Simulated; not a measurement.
# Sc_Mg in MgO (Fm-3m), charge −1, part 2 of 2

Wanted: the geometry of Sc_Mg at charge −1 in MgO (Fm-3m), and the states that it brings. We take a cell of 54 host atoms with 1 Mg taken out and 1 Sc put in.

Plane-wave PAW DFT, r2SCAN; relaxation and single points of a defect supercell at fixed charge in a uniform background.

So far: Set-up; Geometry, r2SCAN.

### Step 2. Geometry, r2SCAN (continued)

Level of this step: plane-wave PAW DFT, r2SCAN; relaxation of all atoms of a defect supercell at fixed charge in a uniform background; PAW set soft_1.

Step by step:

| step | energy less that of the first step (eV) | largest force component (eV/Å) |
| --- | --- | --- |
| 1 | 0.0000 | 2.0573 |
| 2 | -0.8537 | 0.9366 |
| 3 | -0.5017 | 1.6759 |
| 4 | -1.1588 | 0.1617 |
| 5 | -1.1581 | 0.2872 |
| 6 | -1.1701 | 0.0321 |
| 7 | -1.1706 | 0.0165 |
| 8 | -1.1707 | 0.0034 |

Relaxation steps 3, 5 were tried and not accepted.

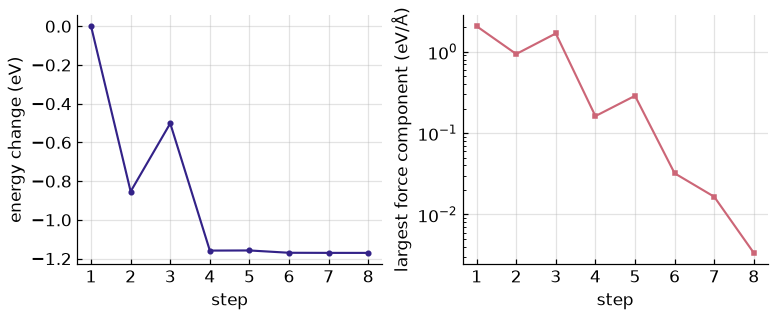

Energy and largest force along the relaxation.

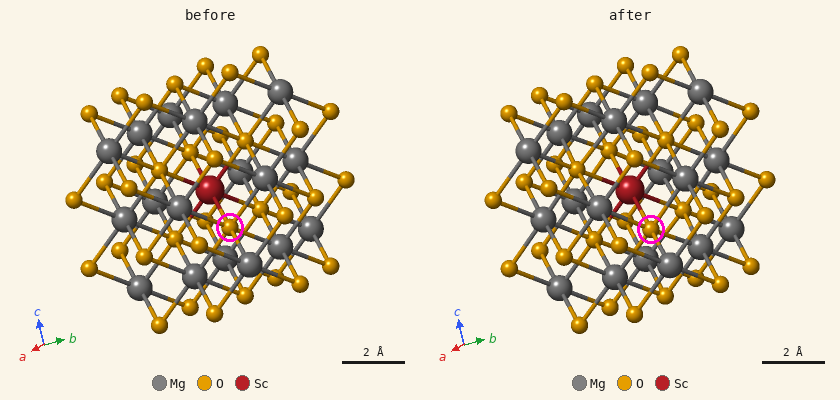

Before and after: the atoms that start within 5 Å of the centre. O50, which moves most, is ringed if it is among them.

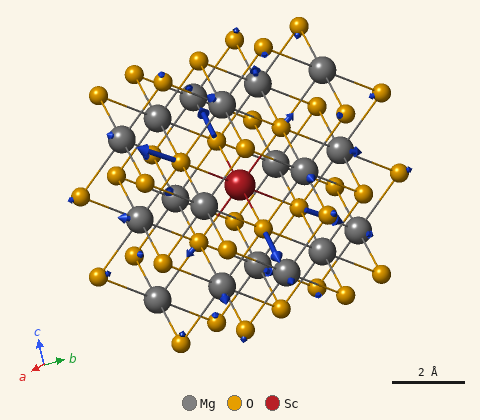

Displacements in the relaxation from the typed sites near the centre, exaggerated, the mean shift taken out; the longest in the cell stands for 0.10 Å.

The atoms that moved most (Å, from the sites as typed, ahead of the random displacement, the mean shift of all atoms taken out):

| atom | dx | dy | dz | length |
| --- | --- | --- | --- | --- |
| O50 | -0.005 | -0.003 | 0.102 | 0.102 |
| O28 | 0.005 | 0.003 | -0.102 | 0.102 |
| O32 | 0.006 | -0.102 | 0.003 | 0.102 |
| O46 | -0.006 | 0.101 | -0.003 | 0.102 |
| Mg9 | -0.008 | 0.027 | -0.001 | 0.028 |
| Mg21 | 0.008 | -0.027 | 0.000 | 0.028 |
| Mg35 | 0.008 | 0.000 | -0.027 | 0.028 |
| Mg13 | -0.007 | -0.001 | 0.027 | 0.028 |

The largest force component ends at 0.0034 eV/Å, within the tolerance of 0.02 eV/Å. The energy fell by 1.17 eV, counted from the randomly displaced start.

Neighbours of Sc51 at the end:

| atom | distance (Å) |
| --- | --- |
| O44 | 2.127 |
| O34 | 2.128 |
| O32 | 2.205 |
| O28 | 2.205 |
| O46 | 2.205 |
| O50 | 2.206 |
| Mg33 | 2.979 |
| Mg15 | 2.979 |
| Mg37 | 2.981 |
| Mg47 | 2.981 |
| Mg49 | 2.995 |
| Mg45 | 2.995 |
| Mg39 | 2.995 |
| Mg53 | 2.996 |
| Mg35 | 3.000 |
| Mg13 | 3.000 |

### Step 3. Levels and charges at this geometry

The relaxed structure is kept and the sampling changed to a 2×2×2 shifted mesh. This run also reports how far each state near the gap is spread, and the spin density at the nuclei.

The sampling is now a 2×2×2 shifted mesh.

Contents of qm1_M2.point/input.yaml:

```yaml
crystal:
  checkpoint: "../qm1_M2.relax.run"
  host: checkpoint
total_charge: -1
basis:
  ecutwfc: 500
  xc_grid: 2
hamiltonian:
  xc: r2scan
  pseudopotentials: { kind: paw, paw: { folder: soft_1 } }
kpoints:
  mp_grid: { grid: [2, 2, 2], shift: [0.5, 0.5, 0.5] }
magnetization:
  spin_polarized: true
  initial_magnetization: 2
  spin_locking: { lock_magnetization: hard }
scf:
  occupations: { method: fermi_dirac, width: 0.01 }
  max_iter: 60
output:
  forces: true
  eigenvalues: true
  charged_corrections:
    epsilon: 3.24
    static_epsilon: 10.37
    defect_position: [0.666667, 0.666667, 0.333333]
  eigenstates: { localisation: true }
  populations: true
  efg: {}
  band_densities: [{ bands: [v1, v1] }, { bands: [c1, c1] }]
  write_density: true
  write_potential: true
  volumetric_format: npy
  elf: true
checkpoint:
  read: "../qm1_M2.relax.run"
  write: "../qm1_M2.point.run"
  compress: false
  write_wavefunctions: false
  write_every: 100000
```

Run with:

```console
> dft run input.yaml --threads 4 --pin off --max-ram 7536MiB --backend cpu --events-out ev --progress --plain --runs-dir out
```

Numbers of over 12 decimals in the logs are rounded to 6 here.

The program printed:

```text
[...]
crystal.checkpoint: the structure is that of <dir>, a `relax` run, at its step 8: its result, under r2scan at a charge of -1 e; 54 atoms read, 1 with a starting moment; crystal.structure_sha256 for this input is
[...]
Crystal: 54 atoms, lattice volume = 502.776 Å³
Basis set: ecut = 500 eV, 12675 PW (Γ), exchange–correlation on 144×144×144 points (8 copies of the dense FFT grid, shifted against one another)
Bands: 272, of which v1, the nominal top of the filled ones, is band 217 counted from 1 (216 counted from 0)
Symmetry: 1 space group operations
[...]
k-points: 4 of 8 (time reversal used)
[...]
Stability of the state it starts from, as read at its close in the collinear treatment: not read, because the mixer in use, unlike msr1, does not test its closes by its own steps (another_mixer); its run was given moments
Starting moments: Σ|m| = 2 μB on 1 of 54 sites; this step starts from the density that it was given
[...]
SCF iter  31: F=—  HF=-67652.772392 eV  |F-HF|=—  |Δ(HF+E_count)|=   2.73e-3  Δρ=6.96e-4 (↑6.96e-4 ↓4.84e-4)  dr2=3.47e-3  dr2_τ=1.55e-5  dr2_m=1.45e-4  M=2.000 μB ∫|m|=2.031 μB  ethr=3.30e-8  ⟨swp⟩=8.4  Hψ=14702  notcnv=0
[...]
iteration 31: the SCF's residuals had fallen too slowly under its mixing. It goes on by minimising its free energy, and can end on another state than longer mixing would; [...]
SCF iter  32: F=—  HF=-67652.774461 eV  |F-HF|=—  |Δ(HF+E_count)|=   2.07e-3  Δρ=2.87e-4 (↑2.87e-4 ↓1.17e-4)  dr2=8.21e-4  dr2_τ=9.97e-6  dr2_m=8.70e-5  M=2.000 μB ∫|m|=2.032 μB  ethr=3.30e-8  ⟨swp⟩=7.0  Hψ=14107  notcnv=0
[...]
SCF iter  40: F=-67652.775321 eV  HF=-67652.775321 eV  |F-HF|=2.31e-9  |Δ(HF+E_count)|=    0.00e0  Δρ=7.50e-7 (↑7.50e-7 ↓6.53e-7)  dr2=5.14e-9  dr2_τ=1.63e-10  dr2_m=5.88e-10  M=2.000 μB ∫|m|=2.036 μB  ethr=1.18e-12  ⟨swp⟩=5.1  Hψ=13222  notcnv=0
SCF 1 converged in 40 iterations: F = -67652.775321 eV  dr2 = 5.14e-9
[...]
SCF iter   3: F=—  HF=-67652.775476 eV  |F-HF|=—  |Δ(HF+E_count)|=   3.85e-2  Δρ=4.88e-4 (↑4.88e-4 ↓1.02e-4)  dr2=3.68e-3  dr2_τ=3.12e-5  dr2_m=2.91e-4  M=2.000 μB ∫|m|=2.036 μB  ethr=2.30e-7  ⟨swp⟩=1.6  Hψ=6472  notcnv=0
an SCF along what the orbitals of the run's state read of its open shells (or to have them read: on a GPU, or by another smearing), with the run's symmetry operations kept, reached no lower state that the run goes on to. This is no proof of a minimum
at 11 of the mixer's solves, the last at iteration 30, it left a direction of its history that read negative out of its fit and stepped the other way along it
SCF converged after 40 iterations
Stability not told: the lowest value that the SCF's own minimisation read on its close, 7.9e-2 (residual 4.4e-3), is positive but too near zero to vouch for directions that it does not look along, and a probe of this close did not settle it: no lower mode is [...]
Magnetization: 2.0000 μB (218.0000 up, 216.0000 down)
Absolute magnetization: 2.0322 μB (∫|ρ↑−ρ↓|, with the PAW one-centre terms)
[...]
Per-site moments (μB) at R_I (Å): [(0.0035783, 0.832925), (0.00906706, 0.860304), (0.00461833, 0.866251), [... 51 left out ...]
Free energy (F): -67652.775321 eV
[...]
Internal energy: -67652.770569 eV  (E = F + TS)
E sigma→0 (E₀):  -67652.772945 eV
Entropy (-TS):   -0.004751 eV (-0.088 meV/atom)
Fermi energy:    14.475317 (↑ 14.898301, ↓ 10.954896) eV
[...]
--- Forces (eV/Å), atoms counted from 1 ---
  atom   1  Mg    -0.01061938     0.00404404    -0.10344246
  atom   2  O     -0.01401242     0.00952635    -0.00526408
  [... 12 atoms left out ...]
  atom  15  Mg    -0.00379191    -0.11937849    -0.09165417
  [... 12 atoms left out ...]
  atom  28  O      0.03970873    -0.01310851    -0.41638464
  [... 3 atoms left out ...]
  atom  32  O     -0.02093530    -0.26611850    -0.01483075
  atom  33  Mg     0.00079235     0.12005805     0.09286595
  atom  34  O      0.45852730     0.02324907    -0.03339267
  [... 9 atoms left out ...]
  atom  44  O     -0.46120397    -0.02246266     0.03255827
  [... 1 atom left out ...]
  atom  46  O      0.02024295     0.26694878     0.01544793
  atom  47  Mg    -0.00930831    -0.13018200     0.10491267
  [... 2 atoms left out ...]
  atom  50  O     -0.04020097     0.01211851     0.41341026
  atom  51  Sc     0.00116807     0.00212436     0.00309442
  [... 3 atoms left out ...]
  max |Σ_I F_I| component: 3.17e-2 eV/Å
--- PAW observables at the nuclei: V_zz in 10²¹ V/m², potentials from the cell's mean, atoms counted from 1 ---
  [... 28 lines on atoms farther from the defect left out ...]
  atom  15  Mg V_zz =    -0.182783   η = 0.4827   by run symmetry: allowed
            electrostatic potential = -1105.834349 V   contact ρ = 7811.852971 e/Å³   contact ρ_s (e/Å³): all electrons +0.370449, valence +0.363207
  [... 24 lines on atoms farther from the defect left out ...]
  atom  28  O  V_zz =    +1.200306   η = 0.5981   by run symmetry: allowed
[...]
atom  32  O  V_zz =    +1.362886   η = 0.4395   by run symmetry: allowed
[...]
atom  33  Mg V_zz =    -0.182352   η = 0.4928   by run symmetry: allowed
[...]
atom  34  O  V_zz =    -1.697329   η = 0.2219   by run symmetry: allowed
[...]
atom  44  O  V_zz =    -1.698411   η = 0.2211   by run symmetry: allowed
[...]
atom  46  O  V_zz =    +1.362231   η = 0.4393   by run symmetry: allowed
[...]
atom  47  Mg V_zz =    -0.208049   η = 0.0792   by run symmetry: allowed
[...]
atom  50  O  V_zz =    +1.197854   η = 0.5978   by run symmetry: allowed
[...]
atom  51  Sc V_zz =    +1.948276   η = 0.7443   by run symmetry: allowed
[...]
--- Charged-cell corrections in eV (Makov–Payne, q = -1.000 e, ε = 3.240 of the electrons, 10.370 with the ions) ---
[...]
E_corr1          = +0.807157  (monopole, q²α_M/2εL)
  F Makov-Payne    = n/a  (the rows are of the electrons' constant alone; dft place-levels tells what screens the charge)
[...]
--- Band table (eV; the first three rows and the last of 8) ---
[...]
[... further k-points left out ...]
--- Löwdin populations: 54 sites ---
  site symbol       q [e]    m [muB]
     0     Mg      8.4528     0.0157
     1      O      7.4362     0.0117
  [... 12 atoms left out ...]
    14     Mg      8.4464     0.0174
  [... 12 atoms left out ...]
    27      O      7.3229     0.0265
  [... 3 atoms left out ...]
    31      O      7.3226     0.0242
    32     Mg      8.4463     0.0174
    33      O      7.2920     0.0067
  [... 9 atoms left out ...]
    43      O      7.2919     0.0067
  [... 1 atom left out ...]
    45      O      7.3226     0.0242
    46     Mg      8.4458     0.0170
  [... 2 atoms left out ...]
    49      O      7.3230     0.0265
    50     Sc     10.5455     1.0981
  [... 3 atoms left out ...]
  spilling = 0.008593 (of n_electrons = 434.000000)
--- Band densities, each state counted as filled ---
  window                                       electrons  max residual (eV)  cut levels
  bands: [v1, v1]                    1.000000 + 1.000000             2.3e-5           0
  bands: [c1, c1]                    1.000000 + 1.000000             9.5e-5           0
```

Wall time 41 min (4 threads of Arm Neoverse V1, shared host); peak memory 5.8 GiB.

Reading the cycles: dr2 is the Hartree energy of the density residual (eV), the measure of convergence; HF is the Harris–Foulkes estimate of the energy, which meets the free energy F at convergence.

Under r2SCAN at a 2×2×2 shifted mesh the largest force component on this structure is 0.46 eV/Å, so it isn't at rest in these settings.

States next to the filling edge at the first k-point, on the run's own zero (eigenstates.tsv). The participation number counts the atoms that a state is spread over, of 54; bands count from 0.

| spin | band | energy (eV) | occupation | participation | largest share on | share |
| --- | --- | --- | --- | --- | --- | --- |
| down | 210 | 7.375 | 1.00 | 16.8 | O10 | 0.11 |
| down | 211 | 7.452 | 1.00 | 26.6 | O50 | 0.07 |
| down | 212 | 7.511 | 1.00 | 30.2 | O8 | 0.04 |
| down | 213 | 7.518 | 1.00 | 27.6 | O28 | 0.06 |
| down | 214 | 7.832 | 1.00 | 29.6 | O50 | 0.04 |
| down | 215 | 7.842 | 1.00 | 27.2 | O50 | 0.06 |
| down | 216 | 14.065 | 0.00 | 53.5 | O6 | 0.02 |
| down | 217 | 15.539 | 0.00 | 2.6 | Sc51 | 0.61 |
| down | 218 | 15.693 | 0.00 | 2.7 | Sc51 | 0.60 |
| down | 219 | 15.988 | 0.00 | 43.7 | Sc51 | 0.08 |
| down | 220 | 16.148 | 0.00 | 4.0 | Sc51 | 0.49 |
| up | 212 | 7.478 | 1.00 | 30.4 | O26 | 0.04 |
| up | 213 | 7.483 | 1.00 | 28.8 | O42 | 0.05 |
| up | 214 | 7.803 | 1.00 | 29.6 | O34 | 0.04 |
| up | 215 | 7.810 | 1.00 | 27.8 | O50 | 0.06 |
| up | 216 | 13.955 | 1.00 | 53.8 | O26 | 0.02 |
| up | 217 | 14.189 | 1.00 | 2.2 | Sc51 | 0.67 |
| up | 218 | 14.909 | 0.26 | 2.3 | Sc51 | 0.65 |
| up | 219 | 15.054 | 0.00 | 2.4 | Sc51 | 0.64 |
| up | 220 | 15.896 | 0.00 | 53.2 | O20 | 0.02 |
| up | 221 | 16.530 | 0.00 | 49.4 | O6 | 0.05 |
| up | 222 | 16.646 | 0.00 | 50.0 | O8 | 0.04 |

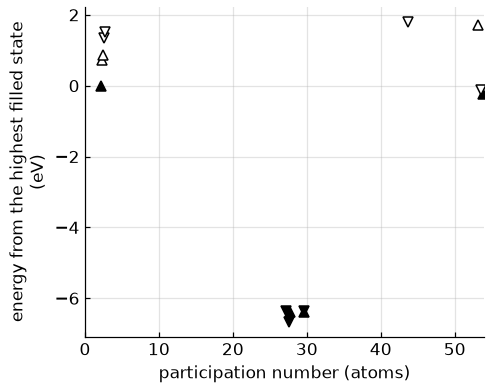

States next to the filling edge at the first k-point: energy against spread. Filled marks are occupied, open marks empty; triangles up and down are the spins.

Löwdin populations of the atoms near the centre, and their excess over far atoms of the same element, which can also hold differences between inequivalent host sites (the log counts sites from 0):

| atom | distance from the centre (Å) | electrons | excess |
| --- | --- | --- | --- |
| Sc51 | 0.00 | 10.546 | - |
| O34 | 2.12 | 7.292 | -0.144 |
| O44 | 2.13 | 7.292 | -0.144 |
| O46 | 2.20 | 7.323 | -0.113 |
| O28 | 2.21 | 7.323 | -0.113 |
| O50 | 2.21 | 7.323 | -0.113 |
| O32 | 2.21 | 7.323 | -0.113 |
| Mg15 | 2.98 | 8.446 | -0.009 |

The largest moments in the atoms' spheres: Sc51 0.60, O28 0.03, O50 0.03, O32 0.02, O46 0.02, O40 0.01 μB.

Isotropic hyperfine couplings from the contact spin densities (Fermi contact term with core polarisation, no dipolar part), the largest:

| atom | isotope | distance from the centre (Å) | contact spin density (e/Å³) | A (MHz) |
| --- | --- | --- | --- | --- |
| O52 | 17O | 3.64 | 0.793 | -35.6 |
| O26 | 17O | 3.64 | 0.793 | -35.6 |
| O12 | 17O | 4.70 | 0.783 | -35.2 |
| O18 | 17O | 4.69 | 0.783 | -35.2 |
| O20 | 17O | 3.64 | 0.762 | -34.2 |
| O40 | 17O | 3.65 | 0.761 | -34.2 |
| O30 | 17O | 3.64 | 0.760 | -34.1 |
| O54 | 17O | 3.65 | 0.760 | -34.1 |
| O6 | 17O | 6.31 | 0.757 | -34.0 |
| O16 | 17O | 3.64 | 0.751 | -33.7 |

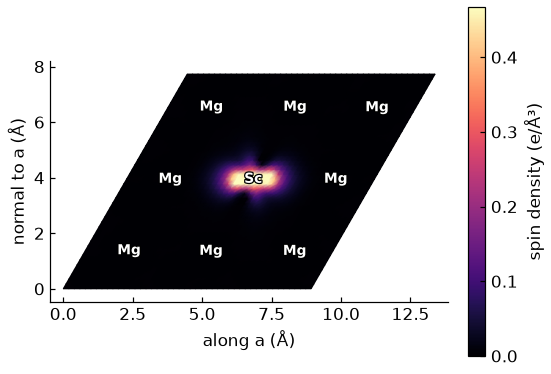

Spin density in the ac plane at fractional y = 0.667, through the centre, with atoms of Mg and Sc within 0.45 Å of it.

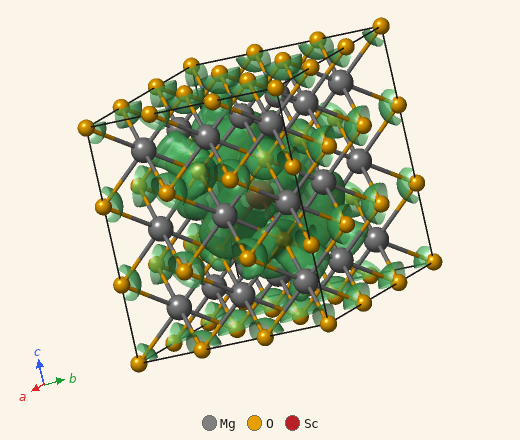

Surface of spin density = 0.0037 e/Å³, which holds about 70 % of the integral of its size. Bonds to atoms that aren't drawn are left out.

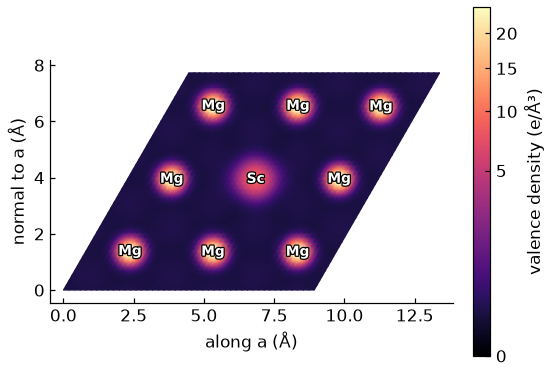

Valence density in the ac plane at fractional y = 0.667, through the centre, with atoms of Mg and Sc within 0.45 Å of it. It is the smooth field of the valence electrons, not physical close to the nuclei. The colour scale is stretched toward low values.

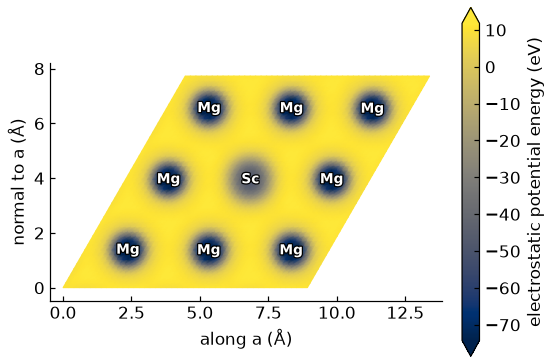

Electrostatic potential energy in the ac plane at fractional y = 0.667, through the centre, with atoms of Mg and Sc within 0.45 Å of it. With pseudopotentials it is smooth inside the atoms' cores, unlike the true potential.

From the caveats of place-levels on the r2SCAN run of this state at a 2×2×2 shifted mesh, each cut to its opening words:

- charge −1 (2 μB): how wide its charge is, is not read beside other atoms or cores, and a band state would take no correction
- charge −1 (2 μB): a band-filling correction moves a carrier to the host's band edge, which changes its energy by -1.282 eV
- charge −1 (2 μB): its alignment with the host at atomic sites is doubtful: the cell is too small to show whether the defect's potential has decayed: take a larger one
- charge −1 (2 μB): the host's ions (past the first shell or, of a walk that freed a part, those that it held) aren't shown at rest: they stand up to 0.028 Å off their sites, 0.43 [...]
- charge −1 (2 μB): its moments are held at its close (magnetization.spin_locking), by a field of 0.417 eV a Bohr magneton, and its energy and levels are of the state that this [...]
- charge −1 (2 μB): flagged: stability check not made

### Step 4. Results

| Item | Value |
| --- | --- |
| charge | −1 |
| total moment | 2.00 μB, locked in the input |
| energy gained in the first finished relaxation of this state as set up | 1.17 eV, from the randomly displaced start |
| largest displacement from the ideal sites | 0.10 Å |
| neighbours of Sc51 | O 2.13, O 2.13, O 2.21, O 2.21, O 2.21, O 2.21 Å |
| move of Sc51 off its site | 0.00 Å |
| states at the filling edge | filled in part |

In words: At charge −1 the cell relaxes by 1.17 eV from its start (a figure that depends in part on that start) in its first finished relaxation; after the last one (r2SCAN) atoms stand up to 0.10 Å from the ideal sites. place-levels (r2SCAN) holds charge −1 at 2 μB (lowest) and 0 μB (0.41 eV over the lowest), and puts (0/−1) at 5.68 eV (with band filling) above the valence top, with a gap of 5.68 eV. The energy fell by 1.171 eV from the randomly displaced start; against the sites as typed, O50 ends farthest off, by 0.10 Å, once the mean shift is taken out. Against a neutral run at the same places, place-levels reads the difference in charge as wide (2.23 Å where it is widest against the cell, wide from 1.26 Å); the carrier so read can be that of either run. Under r2SCAN at a 2×2×2 shifted mesh, some levels at the filling edge are filled in part, under a smearing of 0.01 eV. Under r2SCAN at a 2×2×2 shifted mesh, the place-levels run that reads this state adds a band-filling term of -1.28 eV, which it does where it finds carriers beyond a band edge of the host. Limits: the images are only 8.9 Å apart; r2SCAN makes the gap too small and tends to spread out bound carriers; force components of up to 0.46 eV/Å remain in a run at the final settings.

[Logs are printed without paths, hosts, clocks, repeated set-up lines and the standing remarks that a program may print on its own settings, such as how far it seeks lower states.]

[Hosts, paths, dates, database ids (printed as entryN), source tags and the programs' standing remarks are cut or masked in the printed files.]

[A defect's name tells the site on which it was built; relaxed atoms can leave that site.]

[For some hosts the program warned that the k-mesh of the response run may be too coarse for force constants and the static dielectric constant; such warnings are not shown here.]
